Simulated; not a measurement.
# BaO: infrared lines

BaO (space group P6₃/mmc, No. 194), with a = 4.448 Å and c = 5.460 Å. Zone-centre modes computed with LDA by linear response (a plane-wave cutoff of 420 eV and 9 × 9 × 6 k-points), at the computed lattice constants. Each line is drawn with a width of 10 cm⁻¹, chosen for the plot; the lines are those of transverse modes, and the longitudinal ones of polar modes lie higher.

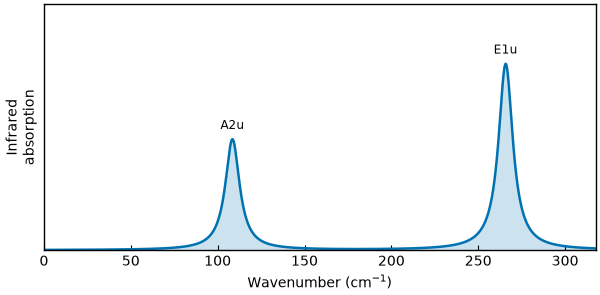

The primitive cell has four atoms, so there are 9 optical modes at the zone centre; they fall on six frequencies. In the infrared spectrum the E1u mode at 265.8 cm⁻¹ is the strongest.

```
frequency (cm⁻¹)  modes  infrared (strongest = 100)
            72.2      2                           0
           108.5      1                          59
           132.2      1                           0
           136.3      1                           0
           253.7      2                           0
           265.8      2                         100
```

This is not the usual form of BaO, which has the space group Fm3̄m.

The run (DFPT phonons, LDA, BaO, 4 atoms, k-mesh 9×9×6, cutoff 420 eV) took 2 min on 2 threads of Arm Neoverse V2, shared host.
